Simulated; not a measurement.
**TlI: a line through an energy map**

Aim: follow the energy of TlI (Pm-3m, No. 221; 2 atoms in the cell) along one coordinate, normal strain along x, with the other held at amplitude of mode 4 (32 cm⁻¹) = −0.246 Å.

Method: DFT PBE+D3(BJ), scalar-relativistic, plane waves, PAW.

### Step 1. Starting point

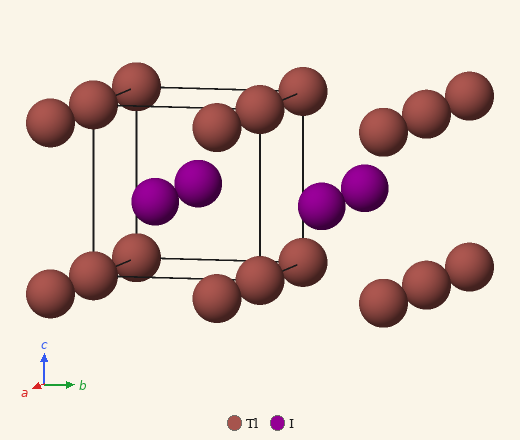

Start, viewed slightly off an axis; thallium brown, iodine purple. 2×2×1 cells are drawn. Atoms on the faces are drawn again on the opposite ones.

Coordinates:

```cif
data_structure
_symmetry_space_group_name_H-M 'P 1'
_symmetry_Int_Tables_number 1
_cell_length_a 4.1959
_cell_length_b 4.1959
_cell_length_c 4.1959
_cell_angle_alpha 90.000
_cell_angle_beta 90.000
_cell_angle_gamma 90.000
_cell_volume 73.87
loop_
_atom_site_label
_atom_site_type_symbol
_atom_site_fract_x
_atom_site_fract_y
_atom_site_fract_z
_atom_site_occupancy
Tl1 Tl 0.00000 0.00000 0.00000 1
I1 I 0.50000 0.50000 0.50000 1
```

It is the result of an earlier relaxation at this level (volume 36.94 Å³/atom; gap on the mesh: 1.61 eV).

### Step 2. What is varied

The energy is mapped over a normal mode and a strain (zone-centre modes of the cell shown) (x along [1 0 0], y along [0 1 0], z along [0 0 1] of the conventional cell).

- amplitude of mode 4 (32 cm⁻¹), largest displacement in the unstrained cell: 11 values from −0.616 to 0.616 Å
- normal strain along x: 7 values from −7.00 to 7.00 %

Nothing else is relaxed (the pattern is fixed in fractional coordinates). Energies count from the relaxed high-symmetry cell. Points are written as (first, second).

The modes come from a phonon run on the reference cell, made beforehand.

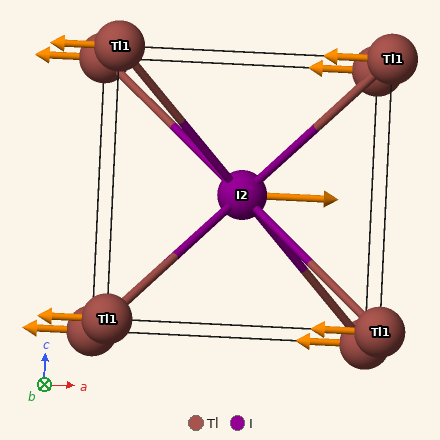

The reference structure; orange arrows give the pattern of the mode.

The patterns, per unit of each coordinate (Å):

| atom | x1 | y1 | z1 |
| --- | --- | --- | --- |
| Tl1 | -0.621 | 0.000 | 0.000 |
| I2 | 1.000 | 0.000 | 0.000 |

### Step 3. The run at (−0.246 Å, −7.00 %)

File input.yaml:

```yaml
crystal:
  lattice:
    - [3.9021818146, 0.0, 0.0]
    - [0.0, 4.1958944243, 0.0]
    - [0.0, 0.0, 4.1958944243]
  atoms:
    - { symbol: Tl, position: [0.0364631913, 0.0, 0.0] }
    - { symbol: I, position: [0.4412759295, 0.5, 0.5] }
basis:
  ecutwfc: 420
kpoints:
  mp_grid: { grid: [6, 6, 6] }
hamiltonian:
  xc: pbe
  dispersion: d3bj
scf:
  occupations: { method: gaussian, width: 0.05 }
output:
  forces: true
  stress: true
  eigenvalues: true
```

On the command line:

```sh
dft run input.yaml --threads 1 --pin off --max-ram 2048MiB --backend cpu --events-out ev --progress --plain --runs-dir out
```

Log, shortened:

```text
Warning: RAYON_NUM_THREADS=1 ignored (pool sized by the plan → 1); use --threads N
[...]
Pseudopotentials: kind: paw
Pseudopotential: Tl, paw, valence charge 13, recommended cutoff 420 eV (normal), Tl.paw
Pseudopotential: I, paw, valence charge 17, recommended cutoff 420 eV (normal), I.paw
Functional definition: PBE
[...]
Crystal: 2 atoms, lattice volume = 68.700 Å³
Basis set: ecut = 420 eV, 1329 PW (Γ), exchange–correlation on 54×60×60 points (8 copies of the dense FFT grid, shifted against one another)
Bands: 19, of which v1, the nominal top of the filled ones, is band 15 counted from 1 (14 counted from 0)
Symmetry: 8 space group operations
Space group: P4mm (ITA 99), of the structure as read, at distance tolerance 4.1e-5 Å
k-points: 40 of 216 (time reversal used)
[...]
SCF iter   1: F=—  HF=-18958.829166 eV  |F-HF|=—  |Δ(HF+E_count)|=         —  Δρ=8.33e-4  dr2=7.02e-4  ethr=1.77e-3  ⟨swp⟩=6.6  Hψ=4056  notcnv=0
[...]
SCF iter   6: F=-18958.827746 eV  HF=-18958.827746 eV  |F-HF|=1.09e-11  |Δ(HF+E_count)|=   8.66e-9  Δρ=2.03e-6  dr2=2.38e-9  ethr=3.33e-10  ⟨swp⟩=6.0  Hψ=3272  notcnv=0
[...]
SCF converged after 6 iterations
Free energy (F): -18958.827746 eV
[...]
E sigma→0 (E₀):  -18958.827746 eV
Fermi energy:    7.926131 eV
[...]
--- Forces (eV/Å), atoms counted from 1 ---
  atom   1  Tl    -0.28769886     0.00000000     0.00000000
  atom   2  I      0.28767857     0.00000000     0.00000000
[...]
--- Stress (GPa, compression-positive) ---
        3.495311       0.000000       0.000000
        0.000000       1.852200       0.000000
        0.000000       0.000000       1.852200
  P = ⅓ Tr σ = 2.3999 GPa (23.999 kbar)
--- Band table (eV; the first three rows and the last of 40) ---
  k-point 0: bands = ["-36.7139", "-36.7130", "-36.6884", "-36.6884", "-36.6808", "-4.9921", "-3.1517", "-3.0787", "-2.9778", "-2.9778", "-2.9760", "2.7514", "5.7310", "5.7310", "6.6644", "12.4071", "12.6191", "13.9146", "13.9146"]
[...]
```

It took 5.8 s on 1 thread of Arm Neoverse V1, shared host; peak memory 0.35 GiB.

On the map this point reads 95 meV.

### Step 4. Grid point (−0.246 Å, −4.67 %)

input.yaml, as its differences from that of step 3:

```diff
@@ -2,3 +2,3 @@
   lattice:
-    - [3.9021818146, 0.0, 0.0]
+    - [3.9999461547, 0.0, 0.0]
     - [0.0, 4.1958944243, 0.0]
```

On the command line:

```sh
dft run input.yaml --threads 1 --pin off --max-ram 2048MiB --backend cpu --events-out ev --progress --plain --runs-dir out
```

Log, shortened:

```text
[...]
SCF converged after 6 iterations
Free energy (F): -18958.858968 eV
[...]
E sigma→0 (E₀):  -18958.858968 eV
Fermi energy:    7.637666 eV
[...]
--- Forces (eV/Å), atoms counted from 1 ---
  atom   1  Tl    -0.26352931     0.00000000     0.00000000
  atom   2  I      0.26351507     0.00000000     0.00000000
[...]
--- Stress (GPa, compression-positive) ---
        2.354526       0.000000       0.000000
        0.000000       1.412357       0.000000
        0.000000       0.000000       1.412357
  P = ⅓ Tr σ = 1.7264 GPa (17.264 kbar)
--- Band table (eV; the first three rows and the last of 40) ---
  k-point 0: bands = ["-36.9995", "-36.9988", "-36.9797", "-36.9797", "-36.9736", "-5.2131", "-3.4439", "-3.3940", "-3.2969", "-3.2969", "-3.2906", "2.4423", "5.5267", "5.5267", "6.1973", "11.9362", "12.4000", "13.5509", "13.5509"]
[...]
```

Wall time 5.8 s (1 thread of Arm Neoverse V1, shared host); peak memory 0.35 GiB.

That is 64 meV from the zero.

### Step 5. Grid point (−0.246 Å, −2.33 %)

input.yaml, as its differences from that of step 4:

```diff
@@ -2,3 +2,3 @@
   lattice:
-    - [3.9999461547, 0.0, 0.0]
+    - [4.0981300842, 0.0, 0.0]
     - [0.0, 4.1958944243, 0.0]
```

On the command line:

```sh
dft run input.yaml --threads 1 --pin off --max-ram 2048MiB --backend cpu --events-out ev --progress --plain --runs-dir out
```

Log, shortened:

```text
[...]
SCF converged after 6 iterations
Free energy (F): -18958.879081 eV
[...]
E sigma→0 (E₀):  -18958.879081 eV
Fermi energy:    7.357616 eV
[...]
--- Forces (eV/Å), atoms counted from 1 ---
  atom   1  Tl    -0.23493046     0.00000000     0.00000000
  atom   2  I      0.23492193     0.00000000     0.00000000
[...]
--- Stress (GPa, compression-positive) ---
        1.400192       0.000000       0.000000
        0.000000       1.015942       0.000000
        0.000000       0.000000       1.015942
  P = ⅓ Tr σ = 1.1440 GPa (11.440 kbar)
--- Band table (eV; the first three rows and the last of 40) ---
  k-point 0: bands = ["-37.2691", "-37.2685", "-37.2545", "-37.2545", "-37.2498", "-5.4261", "-3.7309", "-3.7002", "-3.6053", "-3.6053", "-3.5963", "2.1366", "5.3309", "5.3309", "5.7675", "11.4988", "12.1919", "13.1918", "13.1918"]
[...]
```

Run time: 5.9 s. Hardware: 1 thread of Arm Neoverse V1, shared host; peak memory 0.36 GiB.

That is 43 meV from the zero.

### Step 6. Grid point (−0.246 Å, 0.00 %)

input.yaml, as its differences from that of step 5:

```diff
@@ -2,3 +2,3 @@
   lattice:
-    - [4.0981300842, 0.0, 0.0]
+    - [4.1958944243, 0.0, 0.0]
     - [0.0, 4.1958944243, 0.0]
```

On the command line:

```sh
dft run input.yaml --threads 1 --pin off --max-ram 2048MiB --backend cpu --events-out ev --progress --plain --runs-dir out
```

Log, shortened:

```text
[...]
SCF converged after 6 iterations
Free energy (F): -18958.889694 eV
[...]
E sigma→0 (E₀):  -18958.889694 eV
Fermi energy:    7.103798 eV
[...]
--- Forces (eV/Å), atoms counted from 1 ---
  atom   1  Tl    -0.20271196    -0.00000000     0.00000000
  atom   2  I      0.20269997     0.00000000     0.00000000
[...]
--- Stress (GPa, compression-positive) ---
        0.596511       0.000000       0.000000
        0.000000       0.667427       0.000000
        0.000000       0.000000       0.667427
  P = ⅓ Tr σ = 0.6438 GPa (6.438 kbar)
--- Band table (eV; the first three rows and the last of 40) ---
  k-point 0: bands = ["-37.5217", "-37.5211", "-37.5119", "-37.5119", "-37.5085", "-5.6293", "-4.0098", "-3.9955", "-3.9014", "-3.9014", "-3.8912", "1.8376", "5.1450", "5.1450", "5.3745", "11.0945", "11.9957", "12.8415", "12.8415"]
[...]
```

Run time: 5.7 s. Hardware: 1 thread of Arm Neoverse V1, shared host; peak memory 0.36 GiB.

On the map this point reads 33 meV.

### Step 7. Grid point (−0.246 Å, 2.33 %)

input.yaml, as its differences from that of step 6:

```diff
@@ -2,3 +2,3 @@
   lattice:
-    - [4.1958944243, 0.0, 0.0]
+    - [4.2936587644, 0.0, 0.0]
     - [0.0, 4.1958944243, 0.0]
@@ -21 +21,5 @@
   eigenvalues: true
+  write_density: true
+  write_potential: true
+  elf: true
+  volumetric_format: npy
```

On the command line:

```sh
dft run input.yaml --threads 1 --pin off --max-ram 2048MiB --backend cpu --events-out ev --progress --plain --runs-dir out
```

Log, shortened:

```text
Warning: RAYON_NUM_THREADS=1 ignored (pool sized by the plan → 1); use --threads N
[...]
[... 4 set-up lines as earlier in the session ...]
[...]
Crystal: 2 atoms, lattice volume = 75.592 Å³
Basis set: ecut = 420 eV, 1459 PW (Γ), exchange–correlation on 60×60×60 points (8 copies of the dense FFT grid, shifted against one another)
Bands: 19, of which v1, the nominal top of the filled ones, is band 15 counted from 1 (14 counted from 0)
[... 1 set-up line as earlier in the session ...]
Space group: P4mm (ITA 99), of the structure as read, at distance tolerance 4.2e-5 Å
k-points: 40 of 216 (time reversal used)
[...]
SCF iter   1: F=—  HF=-18958.893455 eV  |F-HF|=—  |Δ(HF+E_count)|=         —  Δρ=8.20e-4  dr2=8.12e-4  ethr=1.77e-3  ⟨swp⟩=7.0  Hψ=4086  notcnv=0
[...]
SCF iter   6: F=-18958.892339 eV  HF=-18958.892339 eV  |F-HF|=4.06e-9  |Δ(HF+E_count)|=   4.27e-8  Δρ=2.25e-6  dr2=3.50e-9  ethr=3.33e-10  ⟨swp⟩=10.4  Hψ=5687  notcnv=0
[...]
SCF converged after 6 iterations
Free energy (F): -18958.892339 eV
[...]
E sigma→0 (E₀):  -18958.892339 eV
Fermi energy:    6.871973 eV
[...]
--- Forces (eV/Å), atoms counted from 1 ---
  atom   1  Tl    -0.16782766     0.00000000     0.00000000
  atom   2  I      0.16779698     0.00000000     0.00000000
[...]
--- Stress (GPa, compression-positive) ---
       -0.085999       0.000000       0.000000
        0.000000       0.372439       0.000000
        0.000000       0.000000       0.372439
  P = ⅓ Tr σ = 0.2196 GPa (2.196 kbar)
--- Band table (eV; the first three rows and the last of 40) ---
  k-point 0: bands = ["-37.7595", "-37.7590", "-37.7542", "-37.7542", "-37.7522", "-5.8236", "-4.2821", "-4.2817", "-4.1874", "-4.1874", "-4.1769", "1.5445", "4.9678", "4.9678", "5.0126", "10.7178", "11.8099", "12.4993", "12.4993"]
[...]
```

Wall time 8.5 s (1 thread of Arm Neoverse V1, shared host); peak memory 0.36 GiB.

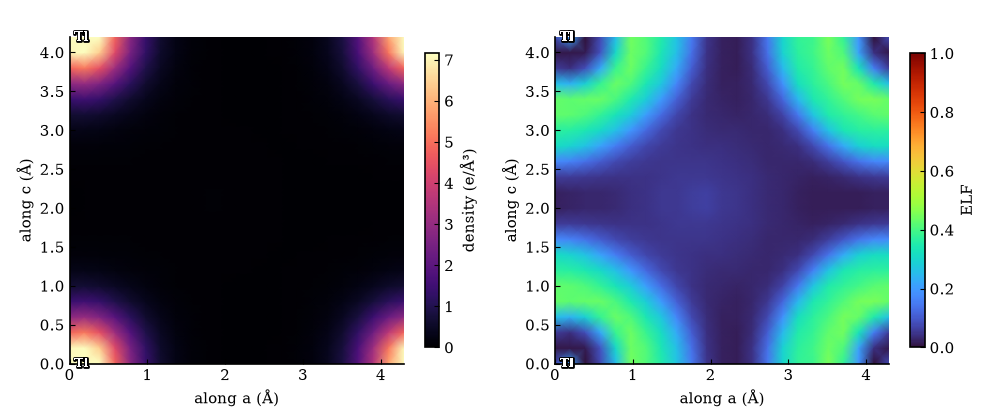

Density (left) and ELF (right) in the ac plane at y = 0.000 (fractional), which holds Tl. Only atoms in the plane are labelled; the density scale stops at 7.16 e/Å³. Both are smooth PAW fields of the valence electrons: close to the nuclei they are not physical.

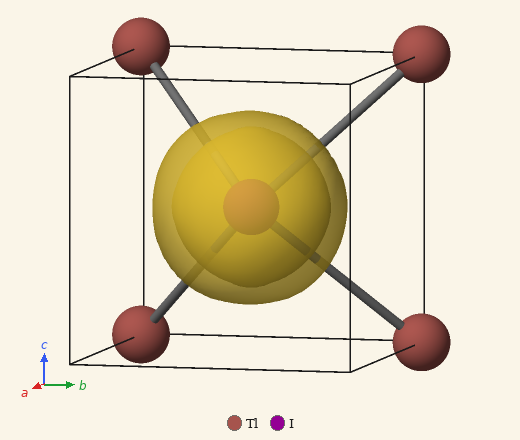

Surface of ELF = 0.71, a little under the main maxima, drawn in one cell.

Maxima of ELF outside the ion cores: 0.77 beside I, off the lines to its neighbours, 1.3 Å from I.

That is 30 meV from the zero.

### Step 8. Grid point (−0.246 Å, 4.67 %)

input.yaml, as its differences from that of step 7:

```diff
@@ -2,3 +2,3 @@
   lattice:
-    - [4.2936587644, 0.0, 0.0]
+    - [4.3918426939, 0.0, 0.0]
     - [0.0, 4.1958944243, 0.0]
@@ -21,5 +21 @@
   eigenvalues: true
-  write_density: true
-  write_potential: true
-  elf: true
-  volumetric_format: npy
```

On the command line:

```sh
dft run input.yaml --threads 1 --pin off --max-ram 2048MiB --backend cpu --events-out ev --progress --plain --runs-dir out
```

Log, shortened:

```text
Warning: RAYON_NUM_THREADS=1 ignored (pool sized by the plan → 1); use --threads N
[...]
[... 4 set-up lines as earlier in the session ...]
[...]
Crystal: 2 atoms, lattice volume = 77.321 Å³
Basis set: ecut = 420 eV, 1507 PW (Γ), exchange–correlation on 60×60×60 points (8 copies of the dense FFT grid, shifted against one another)
Bands: 19, of which v1, the nominal top of the filled ones, is band 15 counted from 1 (14 counted from 0)
[... 1 set-up line as earlier in the session ...]
Space group: P4mm (ITA 99), of the structure as read, at distance tolerance 4.3e-5 Å
k-points: 40 of 216 (time reversal used)
[...]
SCF iter   1: F=—  HF=-18958.889284 eV  |F-HF|=—  |Δ(HF+E_count)|=         —  Δρ=7.98e-4  dr2=7.46e-4  ethr=1.77e-3  ⟨swp⟩=7.0  Hψ=4104  notcnv=0
[...]
SCF iter   6: F=-18958.888254 eV  HF=-18958.888254 eV  |F-HF|=7.08e-9  |Δ(HF+E_count)|=   2.54e-7  Δρ=4.43e-6  dr2=1.79e-8  ethr=3.33e-10  ⟨swp⟩=7.0  Hψ=3503  notcnv=0
[...]
SCF converged after 6 iterations
Free energy (F): -18958.888254 eV
[...]
E sigma→0 (E₀):  -18958.888254 eV
Fermi energy:    6.649675 eV
[...]
--- Forces (eV/Å), atoms counted from 1 ---
  atom   1  Tl    -0.13331838     0.00000000     0.00000000
  atom   2  I      0.13323152     0.00000000     0.00000000
[...]
--- Stress (GPa, compression-positive) ---
       -0.644466       0.000000       0.000000
        0.000000       0.161795       0.000000
        0.000000       0.000000       0.161795
  P = ⅓ Tr σ = -0.1070 GPa (-1.070 kbar)
--- Band table (eV; the first three rows and the last of 40) ---
  k-point 0: bands = ["-37.9847", "-37.9843", "-37.9836", "-37.9836", "-37.9830", "-6.0102", "-4.5605", "-4.5488", "-4.4653", "-4.4653", "-4.4554", "1.2563", "4.6773", "4.7983", "4.7983", "10.3643", "11.6331", "12.1647", "12.1647"]
[...]
```

Wall time 5.8 s (1 thread of Arm Neoverse V1, shared host); peak memory 0.36 GiB.

That is 34 meV from the zero.

### Step 9. The run at (−0.246 Å, 7.00 %)

input.yaml, as its differences from that of step 8:

```diff
@@ -2,3 +2,3 @@
   lattice:
-    - [4.3918426939, 0.0, 0.0]
+    - [4.489607034, 0.0, 0.0]
     - [0.0, 4.1958944243, 0.0]
@@ -21 +21,5 @@
   eigenvalues: true
+  write_density: true
+  write_potential: true
+  elf: true
+  volumetric_format: npy
```

On the command line:

```sh
dft run input.yaml --threads 1 --pin off --max-ram 2048MiB --backend cpu --events-out ev --progress --plain --runs-dir out
```

Log, shortened:

```text
Warning: RAYON_NUM_THREADS=1 ignored (pool sized by the plan → 1); use --threads N
[...]
[... 4 set-up lines as earlier in the session ...]
[...]
Crystal: 2 atoms, lattice volume = 79.042 Å³
Basis set: ecut = 420 eV, 1555 PW (Γ), exchange–correlation on 64×60×60 points (8 copies of the dense FFT grid, shifted against one another)
Bands: 19, of which v1, the nominal top of the filled ones, is band 15 counted from 1 (14 counted from 0)
[... 2 set-up lines as earlier in the session ...]
k-points: 40 of 216 (time reversal used)
[...]
SCF iter   1: F=—  HF=-18958.880135 eV  |F-HF|=—  |Δ(HF+E_count)|=         —  Δρ=7.93e-4  dr2=7.22e-4  ethr=1.77e-3  ⟨swp⟩=7.0  Hψ=4102  notcnv=0
[...]
SCF iter   6: F=-18958.879177 eV  HF=-18958.879177 eV  |F-HF|=2.75e-9  |Δ(HF+E_count)|=   6.89e-8  Δρ=1.75e-6  dr2=1.68e-9  ethr=3.33e-10  ⟨swp⟩=10.6  Hψ=5478  notcnv=0
[...]
SCF converged after 6 iterations
Free energy (F): -18958.879177 eV
[...]
E sigma→0 (E₀):  -18958.879177 eV
Fermi energy:    6.410101 eV
[...]
--- Forces (eV/Å), atoms counted from 1 ---
  atom   1  Tl    -0.10964398    -0.00000000     0.00000000
  atom   2  I      0.10965433    -0.00000000     0.00000000
[...]
--- Stress (GPa, compression-positive) ---
       -1.003702       0.000000       0.000000
        0.000000       0.138296       0.000000
        0.000000       0.000000       0.138296
  P = ⅓ Tr σ = -0.2424 GPa (-2.424 kbar)
--- Band table (eV; the first three rows and the last of 40) ---
  k-point 0: bands = ["-38.1993", "-38.1986", "-38.1986", "-38.1957", "-38.1954", "-6.1875", "-4.8298", "-4.8076", "-4.7331", "-4.7331", "-4.7245", "0.9760", "4.3687", "4.6376", "4.6376", "10.0344", "11.4663", "11.8409", "11.8409"]
[...]
```

It took 8.8 s on 1 thread of Arm Neoverse V1, shared host; peak memory 0.36 GiB.

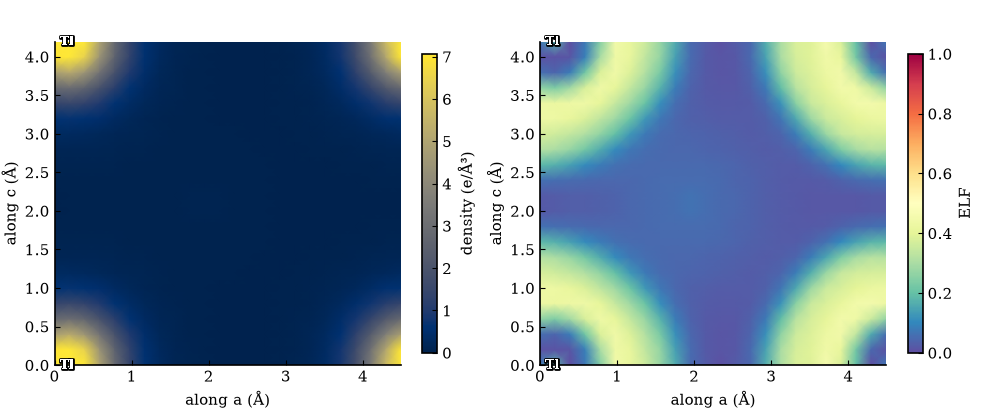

Density (left) and ELF (right) in the ac plane at y = 0.000 (fractional), which holds Tl. Only atoms in the plane are labelled; the density scale stops at 7.07 e/Å³. Both are smooth PAW fields of the valence electrons: close to the nuclei they are not physical.

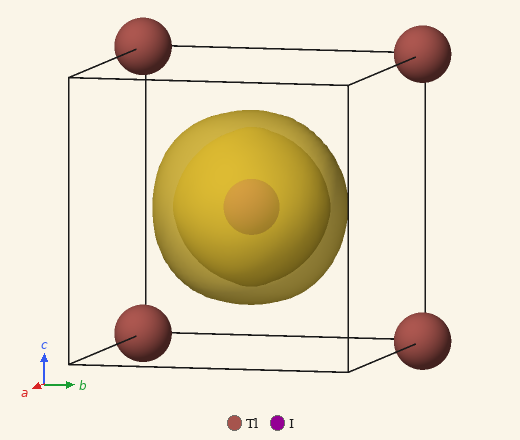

Surface of ELF = 0.71, a little under the main maxima, drawn in one cell.

The highest ELF values outside the cores: 0.77 beside I, off the lines to its neighbours, 1.3 Å from I.

Energy on the map's scale: 43 meV.

### Step 10. The line in numbers

```
normal strain along x (%)  step  energy (meV)  slope (meV per %)  pressure (GPa)  band gap on the k-mesh (eV)  largest force on an atom (eV/Å)
                    −7.00     3            95              −16.1            2.40                         1.05                            0.288
                    −4.67     4            64              −10.9            1.73                         1.26                            0.264
                    −2.33     5            43               −6.5            1.14                         1.47                            0.235
                     0.00     6            33               −2.8            0.64                         1.65                            0.203
                     2.33     7            30                0.4            0.22                         1.80                            0.168
                     4.67     8            34                3.0           −0.11                         1.95                            0.133
                     7.00     9            43                4.6           −0.24                         2.04                            0.110
```

Energies count from the relaxed high-symmetry cell. Slopes come from the forces and the stress, not from differences of energies.

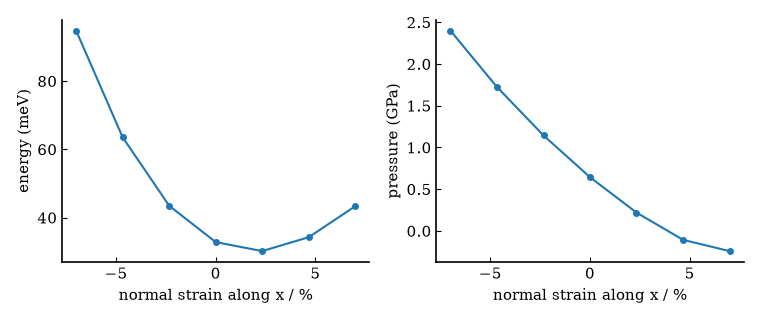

Energy and pressure along the line.

Along the line the energy is lowest at 2.33 %, 30 meV from the zero. The highest point, at −7.00 %, lies 65 meV above the lowest. This is one cut through a surface in two coordinates; the map's lowest point lies off it. Spin-orbit coupling is left out, which matters for the bands of I, Tl.
